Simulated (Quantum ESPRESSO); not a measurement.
# KF (Carobbiite): heat capacity C_V against temperature, fitted and tested on a withheld row

System: KF (Carobbiite), 1 K and 1 F in the cell, space group Fm-3m. Cell as run: a = 3.830, b = 3.830, c = 3.830 Å, angles 60.0, 60.0, 60.0°, 2 atoms. From the study “KF (Carobbiite): phonons by linear response”.

Method: DFT PBE, scalar-relativistic, plane waves, PseudoDojo norm-conserving pseudopotentials (Quantum ESPRESSO 7.5). Settings shared by all rows: cutoff 92 Ry, 8×8×8 k-mesh, fixed occupations, 4×4×4 q-mesh, acoustic sum rule “simple”, DOS mesh 14×14×14. These are harmonic frequencies at zero temperature: anharmonic shifts and linewidths and thermal expansion are left out.

Harmonic thermodynamic functions per atom, summed over the density of states scaled to three modes an atom; melting is ignored.

Computed values, one withheld:

| temperature (K) | heat capacity C_V (J/mol-atom/K) |
| --- | --- |
| 0 | 0.00 |
| 50 | 7.48 |
| 100 | 16.93 |
| 200 | 22.43 |
| 300 | ? |
| 400 | 24.27 |
| 500 | 24.51 |
| 600 | 24.64 |
| 700 | 24.72 |
| 800 | 24.77 |
| 900 | 24.81 |
| 1000 | 24.83 |

Fit the rows given and predict the heat capacity C_V at temperature = 300 K.

**Law.** At high temperature the harmonic heat capacity approaches 3R as C_V = 3R (1 − Θ²/20T² + b/T⁴), a parabola in 1/T², with Θ the second-moment Debye temperature. Only rows above 0.85 × 3R are used. In symbols, C_V = c0 + c1 w + c2 w², w = 10⁴/T², with heat capacity C_V in J/mol-atom/K.

**Fit.** Least squares on 8 rows gives c0 = 24.9418, c1 = -10.9661 and c2 = 3.6758.

| temperature (K) | w | computed | fit | computed − fit |
| --- | --- | --- | --- | --- |
| 200 | 0.25 | 22.43 | 22.430 | 0.000 |
| 400 | 0.0625 | 24.27 | 24.271 | -0.001 |
| 500 | 0.04 | 24.51 | 24.509 | 0.001 |
| 600 | 0.027778 | 24.64 | 24.640 | 0.000 |
| 700 | 0.020408 | 24.72 | 24.720 | 0.000 |
| 800 | 0.015625 | 24.77 | 24.771 | -0.001 |
| 900 | 0.012346 | 24.81 | 24.807 | 0.003 |
| 1000 | 0.01 | 24.83 | 24.833 | -0.003 |

The intercept, 24.94, stands against 3R = 24.94 J/(mol K). From the linear term, Θ = √(−20 × 10⁴ c1 / c0) = 297 K.

**Prediction.** At temperature = 300 K, w = 0.11111, so the law predicts 23.769 J/mol-atom/K. The computed value is 23.77 J/mol-atom/K, within one unit of its last digit of the prediction. The row lies between fitted rows, so this is an interpolation. The miss is of the size of the rounding of the printed values.

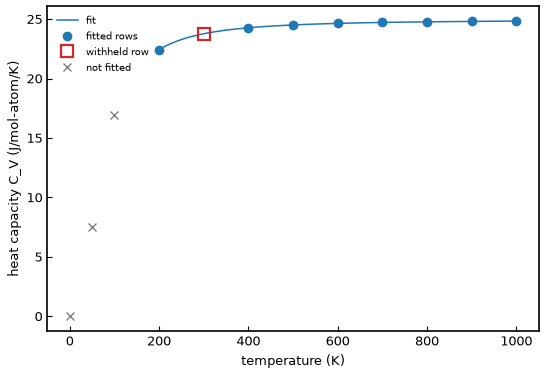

The rows, the fitted law and the withheld row.

Wall times in the study that this comes from, which may hold more runs than are used here (PBE, KF, 2 atoms, k-mesh 8×8×8, cutoff 92 Ry), on shared hosts:

| program | run | q-mesh | hardware | wall time |
| --- | --- | --- | --- | --- |
| Quantum ESPRESSO's pw.x | SCF | – | 4 MPI ranks of Arm Neoverse V2 | 6.6 s |
| Quantum ESPRESSO's ph.x | phonons by linear response | 4×4×4 | 4 MPI ranks of Arm Neoverse V2 | 41 min |
| Quantum ESPRESSO's matdyn.x | phonon density of states | 4×4×4 | 1 thread of Arm Neoverse V2 | 5.7 s |

Each time is that of one step. Some steps read the files of earlier runs, which need not all be listed here.

[Hosts, paths, dates, database ids (printed as entryN), source tags and the programs' standing remarks are cut or masked in the printed files.]
